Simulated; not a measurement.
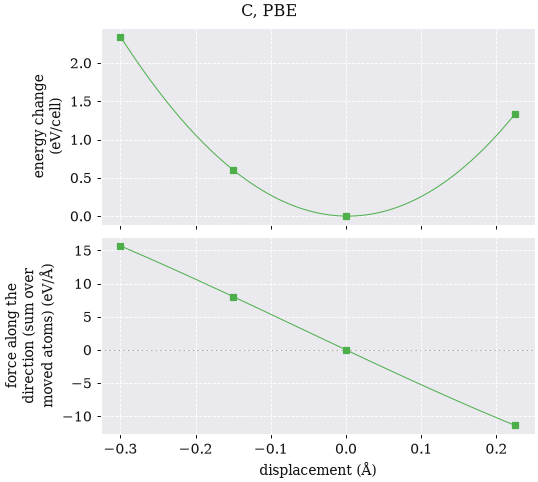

Figure. Energy change and force along the direction (sum over moved atoms) against displacement for C, space group P6_3/mmc (No. 194).

The energy rises on both sides of the starting structure, which is therefore a minimum along this path. The energy change is 2.35 eV/cell at displacement −0.300 Å and 1.34 eV/cell at 0.225 Å; the lowest computed point is at displacement 0.000 Å (0.00 eV/cell). The force along the direction (sum over moved atoms) falls from 15.7 eV/Å at displacement −0.300 Å to −11.4 eV/Å at 0.225 Å, and changes sign near 0.00 Å.

How it was computed, with an electronic-structure code: one atom of a crystal moved along a line, all else fixed, by plane-wave density functional theory with PAW datasets, free energies less that of the undisturbed cell; scalar-relativistic. Level: PBE, no spin polarisation.

wave cutoff 420 eV; k mesh 24×24×6; occupations Gaussian; smearing width 0.15 eV; k shift (0, 0, 0) (mesh steps); start relaxed; moved atom 1; direction (−0.5, −0.866, 0) (Cartesian unit vector).

Structure:
```xyz
4
Lattice="2.4665 0.0000 0.0000 -1.2333 2.1361 0.0000 0.0000 0.0000 8.5128" Properties=species:S:1:pos:R:3 pbc="T T T"
C     0.0000    0.0000    0.0213
C     0.0000    0.0000    4.2777
C     0.0000    1.4241    0.0213
C     1.2333    0.7120    4.2777
```

Time and hardware: 4 of the runs behind this (PBE single point; inputs of 4 atoms) needed 9 to 67 s of wall time each, on one thread of Intel Xeon Platinum 8175M (Skylake/Cascade Lake). Launch command: `dft run input.yaml --threads 1 --pin off --max-ram 2560MiB --backend cpu --events-out ev --progress --plain --runs-dir out`. The hosts were shared, and the program was a development build.
